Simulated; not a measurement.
# AsH2Se (quartet): correlated methods under varied settings at distance As1–Se2 = 3.286 Å

Aim: run AsH2Se (quartet) at one geometry under a spread of methods and options, and see what each costs and gives.

Computed with an electronic-structure code, Gaussian basis. Level: the settings change from run to run.

30 further runs of the same task are left out: 27 that didn't finish, 3 set aside as unsound or not needed.

## Step 1: The geometry

The geometry derives from a PBE0/def2-TZVP stationary point (not a proven minimum). One bond is set to the value named and the two fragments are kept rigid. No spin-orbit coupling is included. The filled d shell of As, Se may be among the frozen orbitals whatever the setting's name suggests; the logs give the count.

4 atoms, charge 0, spin multiplicity 4.

Atoms are counted from 1 here; the program's logs count them from 0.

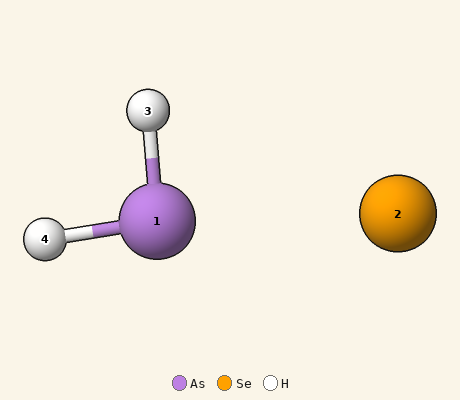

The structure; arsenic purple, selenium orange, hydrogen white; atoms are numbered from 1 in the order of the file.

Geometry (Å):

| atom | x (Å) | y (Å) | z (Å) |
| --- | --- | --- | --- |
| As1 | 0.00012 | -0.33363 | 0.41510 |
| Se2 | 0.00009 | -0.29515 | -2.87067 |
| H3 | 0.00005 | 1.18047 | 0.50516 |
| H4 | -0.00026 | -0.55169 | 1.95042 |

## Step 2: NEVPT2(3,9)/6-31G

File in.yaml:

```yaml
crystal:
  periodic: [false, false, false]
  atoms:
    - {symbol: As, position_ang: [0.000120, -0.333627, 0.415102]}
    - {symbol: Se, position_ang: [0.000089, -0.295148, -2.870673]}
    - {symbol: H, position_ang: [0.000053, 1.180466, 0.505156]}
    - {symbol: H, position_ang: [-0.000261, -0.551692, 1.950416]}
basis:
  gaussian: {orbitals: 6-31G}
magnetization: {spin_polarized: false, initial_magnetization: 3}
correlation: {method: sc_nevpt2, electrons: outside_noble_gas, active_space: {window: {electrons: 3, orbitals: 9}}}
```

On the command line:

```sh
$ dft run in.yaml --threads 1 --pin off --events-out ev --progress --plain --max-ram 2393MiB
```

Output:

```text
Functional definition: HF
  name "HF"
  cite "Fock, Z. Phys. 61, 126 (1930) doi:10.1007/BF01340294"
  parent pbe
  exchange = exact_x
  correlation = 0
570 factors; integrals over basis functions are off by at most 7.3e-4 eV
mean field evaluation 1: about -126108.4152 eV, gradient 8.9e0 eV
mean field evaluation 2: about -126108.4393 eV, gradient 8.9e0 eV
mean field evaluation 4: about -126109.7399 eV, gradient 1.7e0 eV
mean field evaluation 8: about -126109.7679 eV, gradient 4.4e-1 eV
mean field evaluation 16: about -126109.7693 eV, gradient 2.2e-3 eV
mean field evaluation 32: about -126109.7694 eV, gradient 2.5e-1 eV
mean field evaluation 64: about -126109.7635 eV, gradient 1.6e0 eV
mean field evaluation 96: about -126109.7716 eV, gradient 1.7e-2 eV
mean field -126109.77152616 eV, -4634.4486233130 hartree, gradient 1.2e-6 eV, S^2 3.750000; 9 other end points of the search recorded, 0 dependent functions left out
reference -126109.77152616 eV, -4634.4486233130 hartree; 36, 33 occupied and 26, 29 virtual orbitals, 570 factors
state -126109.80010931 eV, -4634.4496737243 hartree
state -126109.80010931 eV, -4634.4496737243 hartree; corrected -126111.69374558 eV, -4634.5192635740 hartree
WARN: 4 active orbitals are nearly empty or full. The corrections depend on them more than the energy does, and are more stable in an active space without them
Total energy: -126111.69374558 eV, -4634.5192635740 hartree
```

It took 61 s on 1 thread of Arm Neoverse V2, shared host.

From the report: 84 determinants; active occupations 1.00, 1.00, 1.00, 0.00, 0.00, 0.00, 0.00, 0.00, 0.00. The report marks this result as in doubt.

## Step 3: CCSD(T)/cc-pVDZ

in.yaml, as its differences from that of step 2:

```diff
@@ -8,4 +8,5 @@
 basis:
-  gaussian: {orbitals: 6-31G}
+  gaussian: {orbitals: cc-pVDZ}
 magnetization: {spin_polarized: false, initial_magnetization: 3}
-correlation: {method: sc_nevpt2, electrons: outside_noble_gas, active_space: {window: {electrons: 3, orbitals: 9}}}
+hamiltonian: {xc: {name: PBE}}
+correlation: {method: ccsd_t, electrons: valence, diis_vectors: 1}
```

Same command.

Output:

```text
Functional definition: PBE
  name "PBE"
  cite "Perdew, Burke & Ernzerhof, Phys. Rev. Lett. 77, 3865 (1996) doi:10.1103/PhysRevLett.77.3865"
  parent pbe
  parameter kappa = 0.804
  parameter beta = 0.06672455060314922
  exchange = pbe_x(kappa = kappa, mu = beta*pi^2/3)
  correlation = pbe_c(beta = beta)
744 factors; integrals over basis functions are off by at most 1.2e-3 eV
mean field evaluation 1: about -126199.6845 eV, gradient 8.5e0 eV
mean field evaluation 2: about -126199.6822 eV, gradient 8.5e0 eV
mean field evaluation 4: about -126197.6075 eV, gradient 1.6e1 eV
mean field evaluation 8: about -126199.9864 eV, gradient 2.1e0 eV
mean field evaluation 16: about -126200.0103 eV, gradient 2.3e-4 eV
mean field evaluation 32: about -126199.9892 eV, gradient 8.0e-2 eV
mean field evaluation 64: about -126200.0101 eV, gradient 2.7e-2 eV
mean field evaluation 96: about -126199.9963 eV, gradient 1.3e-1 eV
mean field -126200.01026197 eV, -4637.7648356881 hartree, gradient 9.6e-7 eV, S^2 3.750000; 8 other end points of the search recorded, 0 dependent functions left out
mean field evaluation 128: about -126127.5742 eV, gradient 5.5e-3 eV
mean field evaluation 160: about -126127.3438 eV, gradient 3.4e0 eV
18 core orbitals not correlated: weight in the atoms' cores, before any rotation towards them, 1.000 or more for the frozen orbitals, at most 0.000 for the correlated occupied ones
reference -126126.31401894 eV, -4635.0565487097 hartree; 18, 15 occupied and 28, 31 virtual orbitals, 744 factors
second order -6.19741072 eV of doubles, -0.82795577 eV of singles
cycle   1  -7.42680000 eV  change   -4.0e-1 eV  update   6.8e-2
cycle   2  -7.63289495 eV  change   -2.1e-1 eV  update   4.0e-2
cycle   3  -7.71883889 eV  change   -8.6e-2 eV  update   2.0e-2
cycle   4  -7.76835589 eV  change   -5.0e-2 eV  update   1.3e-2
cycle   5  -7.75867387 eV  change    9.7e-3 eV  update   4.7e-3
cycle   6  -7.76053869 eV  change   -1.9e-3 eV  update   4.1e-3
cycle   7  -7.76012866 eV  change    4.1e-4 eV  update   2.9e-3
cycle   8  -7.76448930 eV  change   -4.4e-3 eV  update   2.1e-3
cycle   9  -7.76376233 eV  change    7.3e-4 eV  update   4.9e-4
cycle  10  -7.76420818 eV  change   -4.5e-4 eV  update   3.8e-4
cycle  11  -7.76460926 eV  change   -4.0e-4 eV  update   2.2e-4
cycle  12  -7.76488152 eV  change   -2.7e-4 eV  update   9.4e-5
cycle  13  -7.76482479 eV  change    5.7e-5 eV  update   1.7e-5
cycle  14  -7.76482442 eV  change    3.7e-7 eV  update   7.6e-6
perturbative correction -0.16918709 eV, -0.0062175110 hartree
Total energy: -126134.24803045 eV, -4635.3481182550 hartree
```

Run time: 30 s. Hardware: 1 thread of Arm Neoverse V2, shared host.

From the report: correlation -7.9340 eV; T1 0.031; largest double amplitude 0.04. The orbitals are Kohn-Sham ones, so correlation energy and T1 don't compare with those on Hartree-Fock orbitals.

## Step 4: BCCD/cc-pVDZ

in.yaml, as its differences from that of step 3:

```diff
@@ -9,4 +9,5 @@
   gaussian: {orbitals: cc-pVDZ}
-magnetization: {spin_polarized: false, initial_magnetization: 3}
-hamiltonian: {xc: {name: PBE}}
-correlation: {method: ccsd_t, electrons: valence, diis_vectors: 1}
+magnetization: {spin_polarized: true, initial_magnetization: 3}
+hamiltonian: {xc: {name: PBE0}}
+correlation: {method: bccd, electrons: outside_noble_gas}
+output: {forces: true}
```

Launched as before.

Output:

```text
Functional definition: PBE0
  name "PBE0"
  cite "Adamo & Barone, J. Chem. Phys. 110, 6158 (1999) doi:10.1063/1.478522"
  cite "Perdew, Burke & Ernzerhof, Phys. Rev. Lett. 77, 3865 (1996) doi:10.1103/PhysRevLett.77.3865"
  parent pbe
  parameter a = 0.25
  parameter kappa = 0.804
  parameter beta = 0.06672455060314922
  exchange = (1 - a)*pbe_x(kappa = kappa, mu = beta*pi^2/3) + a*exact_x
  correlation = pbe_c(beta = beta)
744 factors; integrals over basis functions are off by at most 1.2e-3 eV
mean field evaluation 1: about -126203.7868 eV, gradient 4.0e0 eV
mean field evaluation 2: about -126203.8075 eV, gradient 4.0e0 eV
mean field evaluation 4: about -126204.0319 eV, gradient 6.6e-1 eV
mean field evaluation 8: about -126204.0395 eV, gradient 2.4e-2 eV
mean field evaluation 16: about -126204.0395 eV, gradient 7.6e-5 eV
mean field evaluation 32: about -126203.9897 eV, gradient 2.2e0 eV
mean field -126204.03951060 eV, -4637.9129078442 hartree, gradient 2.0e-8 eV, S^2 3.756869; 4 other end points of the search recorded, 0 dependent functions left out
28 core orbitals not correlated: weight in the atoms' cores, before any rotation towards them, 1.000 or more for the frozen orbitals, at most 0.000 for the correlated occupied ones
reference -126127.08673689 eV, -4635.0849455709 hartree; 8, 5 occupied and 28, 31 virtual orbitals, 744 factors
second order -4.93406506 eV of doubles, -0.19727165 eV of singles
cycle   1  -5.82492689 eV  change   -7.0e-1 eV  update   6.0e-2
cycle   2  -6.02930661 eV  change   -2.0e-1 eV  update   2.3e-2
cycle   3  -6.06882390 eV  change   -4.0e-2 eV  update   8.4e-3
cycle   4  -6.06993767 eV  change   -1.1e-3 eV  update   4.6e-3
cycle   5  -6.06888536 eV  change    1.1e-3 eV  update   1.9e-3
cycle   6  -6.06851349 eV  change    3.7e-4 eV  update   6.6e-4
cycle   7  -6.06856435 eV  change   -5.1e-5 eV  update   3.3e-4
cycle   8  -6.06855029 eV  change    1.4e-5 eV  update   1.3e-4
cycle   9  -6.06853252 eV  change    1.8e-5 eV  update   5.7e-5
cycle  10  -6.06853500 eV  change   -2.5e-6 eV  update   2.3e-5
cycle  11  -6.06853456 eV  change    4.4e-7 eV  update   1.1e-5
cycle  12  -6.06853378 eV  change    7.8e-7 eV  update   4.8e-6
cycle  13  -6.06853276 eV  change    1.0e-6 eV  update   2.0e-6
cycle  14  -6.06853232 eV  change    4.4e-7 eV  update   8.9e-7
cycle  15  -6.06853218 eV  change    1.3e-7 eV  update   6.4e-7
cycle  16  -6.06853219 eV  change   -2.4e-9 eV  update   5.6e-7
cycle  17  -6.06853215 eV  change    3.6e-8 eV  update   5.3e-7
cycle   1  -6.06853211 eV  update   4.0e-7
cycle   2  -6.06853207 eV  change    3.9e-8 eV  update   3.7e-7
cycle   3  -6.06853205 eV  change    2.2e-8 eV  update   3.5e-7
cycle   4  -6.06853209 eV  change   -4.4e-8 eV  update   3.0e-7
cycle   5  -6.06853211 eV  change   -1.9e-8 eV  update   2.3e-7
cycle   6  -6.06853209 eV  change    2.2e-8 eV  update   1.1e-7
cycle   7  -6.06853208 eV  change    1.2e-8 eV  update   5.2e-8
cycle   8  -6.06853208 eV  change   5.6e-11 eV  update   3.6e-8
cycle   9  -6.06853208 eV  change   -4.8e-9 eV  update   3.1e-8
cycle  10  -6.06853208 eV  change  -3.4e-10 eV  update   3.0e-8
cycle  11  -6.06853208 eV  change    1.2e-9 eV  update   3.0e-8
cycle  12  -6.06853208 eV  change    1.0e-9 eV  update   3.0e-8
cycle  13  -6.06853208 eV  change   5.0e-10 eV  update   3.0e-8
cycle  14  -6.06853208 eV  change   -1.2e-9 eV  update   2.9e-8
cycle  15  -6.06853208 eV  change   3.3e-10 eV  update   2.9e-8
cycle  16  -6.06853208 eV  change    2.3e-9 eV  update   2.7e-8
cycle  17  -6.06853208 eV  change   -1.1e-9 eV  update   2.6e-8
cycle  18  -6.06853208 eV  change   -2.2e-9 eV  update   2.6e-8
cycle  19  -6.06853208 eV  change  -8.2e-10 eV  update   2.5e-8
cycle  20  -6.06853208 eV  change    5.8e-9 eV  update   2.4e-8
cycle  21  -6.06853207 eV  change    3.8e-9 eV  update   1.8e-8
cycle  22  -6.06853208 eV  change   -5.7e-9 eV  update   1.1e-8
cycle  23  -6.06853208 eV  change   -3.6e-9 eV  update   5.0e-9
the calculation of the forces begins
Total energy: -126133.15526898 eV, -4635.3079600116 hartree
Atom 0 at     0.000120    -0.333627     0.415102 Å, force    -0.000150    -0.416764     0.350706 eV/Å
Atom 1 at     0.000089    -0.295148    -2.870673 Å, force     0.000035    -0.000481    -0.201990 eV/Å
Atom 2 at     0.000053     1.180466     0.505156 Å, force    -0.000034     0.243874     0.153025 eV/Å
Atom 3 at    -0.000261    -0.551692     1.950416 Å, force     0.000149     0.173371    -0.301741 eV/Å
Dipole moment:    -0.000023     0.044592     0.143372 e Å
```

Run time: 33 s. Hardware: 1 thread of Arm Neoverse V2, shared host.

From the report: ⟨S²⟩ of the determinant 3.757 (pure quartet: 3.75); correlation -6.0685 eV; largest double amplitude 0.04.

## Step 5: CCSD(T) on UHF/cc-pVDZ

in.yaml, as its differences from that of step 4:

```diff
@@ -10,4 +10,3 @@
 magnetization: {spin_polarized: true, initial_magnetization: 3}
-hamiltonian: {xc: {name: PBE0}}
-correlation: {method: bccd, electrons: outside_noble_gas}
+correlation: {method: ccsd_t, electrons: valence}
 output: {forces: true}
```

Launched as before.

Output:

```text
Functional definition: HF
  name "HF"
  cite "Fock, Z. Phys. 61, 126 (1930) doi:10.1007/BF01340294"
  parent pbe
  exchange = exact_x
  correlation = 0
744 factors; integrals over basis functions are off by at most 1.2e-3 eV
mean field evaluation 1: about -126126.2434 eV, gradient 7.8e0 eV
mean field evaluation 2: about -126126.2453 eV, gradient 7.8e0 eV
mean field evaluation 4: about -126127.5059 eV, gradient 1.4e0 eV
mean field evaluation 8: about -126127.5700 eV, gradient 5.2e-2 eV
mean field evaluation 16: about -126127.5702 eV, gradient 1.2e-3 eV
mean field evaluation 32: about -126127.5684 eV, gradient 5.0e-1 eV
mean field evaluation 64: about -126127.5702 eV, gradient 2.4e-2 eV
mean field evaluation 96: about -126127.5732 eV, gradient 1.7e-2 eV
mean field evaluation 128: about -126127.5731 eV, gradient 1.7e-1 eV
mean field evaluation 160: about -126127.3094 eV, gradient 2.5e-4 eV
mean field evaluation 192: about -126123.7431 eV, gradient 1.9e0 eV
mean field evaluation 224: about -126127.5740 eV, gradient 2.2e-2 eV
mean field evaluation 256: about -126124.3957 eV, gradient 6.1e-2 eV
mean field evaluation 288: about -126127.4852 eV, gradient 9.5e-1 eV
mean field evaluation 320: about -126127.3094 eV, gradient 2.6e-4 eV
mean field evaluation 352: about -126124.9266 eV, gradient 1.9e-4 eV
mean field evaluation 384: about -126127.5702 eV, gradient 7.9e-6 eV
mean field -126127.57421353 eV, -4635.1028600067 hartree, gradient 1.7e-9 eV, S^2 3.770672; 16 other end points of the search recorded, 0 dependent functions left out
determinant -126127.57421353 eV, -4635.1028600067 hartree, with singles and doubles -126134.17010968 eV, -4635.3452547194 hartree
determinant -126127.57018609 eV, -4635.1027120010 hartree, with singles and doubles -126134.17680265 eV, -4635.3455006817 hartree
determinant -126127.30941567 eV, -4635.0931288649 hartree, with singles and doubles -126133.91998859 eV, -4635.3360629392 hartree
determinant -126124.92656574 eV, -4635.0055607453 hartree, with singles and doubles -126131.58967128 eV, -4635.2504253572 hartree
determinant -126124.86347812 eV, -4635.0032423179 hartree, with singles and doubles -126131.91141520 eV, -4635.2622492283 hartree
determinant -126124.47896943 eV, -4634.9891118843 hartree, with singles and doubles -126131.13177500 eV, -4635.2335979794 hartree
determinant -126124.39584164 eV, -4634.9860569941 hartree, with singles and doubles -126131.03749983 eV, -4635.2301334309 hartree
determinant -126127.57421353 eV, -4635.1028600067 hartree, with singles and doubles -126134.17000021 eV, -4635.3452506966 hartree
determinant -126127.57018609 eV, -4635.1027120010 hartree, with singles and doubles -126134.17665243 eV, -4635.3454951611 hartree
determinant -126127.30941567 eV, -4635.0931288649 hartree, with singles and doubles -126133.91943275 eV, -4635.3360425123 hartree
18 core orbitals not correlated: weight in the atoms' cores, before any rotation towards them, 1.000 or more for the frozen orbitals, at most 0.000 for the correlated occupied ones
reference -126127.57018608 eV, -4635.1027120009 hartree; 18, 15 occupied and 28, 31 virtual orbitals, 744 factors
second order -5.58736795 eV of doubles, -0.00000000 eV of singles
cycle   1  -6.60646042 eV  change    5.9e-6 eV  update   9.1e-5
cycle   2  -6.60645797 eV  change    2.4e-6 eV  update   1.3e-5
cycle   3  -6.60645707 eV  change    9.0e-7 eV  update   3.9e-6
perturbative correction -0.13899462 eV, -0.0051079581 hartree
the calculation of the forces begins
Total energy: -126134.31563777 eV, -4635.3506027783 hartree
Atom 0 at     0.000120    -0.333627     0.415102 Å, force    -0.000192    -0.378346     0.334046 eV/Å
Atom 1 at     0.000089    -0.295148    -2.870673 Å, force     0.000045    -0.001334    -0.153631 eV/Å
Atom 2 at     0.000053     1.180466     0.505156 Å, force    -0.000029     0.199677     0.153158 eV/Å
Atom 3 at    -0.000261    -0.551692     1.950416 Å, force     0.000176     0.180003    -0.333573 eV/Å
Dipole moment:     0.000005     0.046402     0.147111 e Å
```

Wall time 87 s (1 thread of Arm Neoverse V2, shared host).

From the report: ⟨S²⟩ of the determinant 3.771 (pure quartet: 3.75); correlation -6.7455 eV; T1 0.008; largest double amplitude 0.04.

## Step 6: All runs side by side

Where basis and cores are those of an earlier UCCSDT(Q)/cc-pVDZ run (-126133.5020 eV), and the state is the same kind, the miss against it is given. † marks a result that the program doubts.

| level | correlated | functions | energy (eV) | from UCCSDT(Q) (meV) | time |
| --- | --- | --- | --- | --- | --- |
| NEVPT2(3,9)/6-31G † | outside noble gas | 62 | -126111.6937 |  | 61 s |
| CCSD(T)/cc-pVDZ (on PBE orbitals) | valence | 64 | -126134.2480 |  | 30 s |
| BCCD/cc-pVDZ (on PBE0 orbitals) | outside noble gas | 64 | -126133.1553 | 346.8 | 33 s |
| CCSD(T) on UHF/cc-pVDZ | valence | 64 | -126134.3156 |  | 87 s |

## Step 7: Outcome

| quantity | value |
| --- | --- |
| runs | 4 |
| quickest | CCSD(T)/cc-pVDZ (on PBE orbitals), 30 s |
| slowest | CCSD(T) on UHF/cc-pVDZ, 87 s |

**Reading.** Total energies in different bases, with other cores or another treatment of relativity can't be set against each other. CCSD(T) on UHF/cc-pVDZ took 3 times as long as CCSD(T)/cc-pVDZ (on PBE orbitals); the jobs differ in more than the method. Cores frozen from Kohn-Sham orbitals shift the total energy.
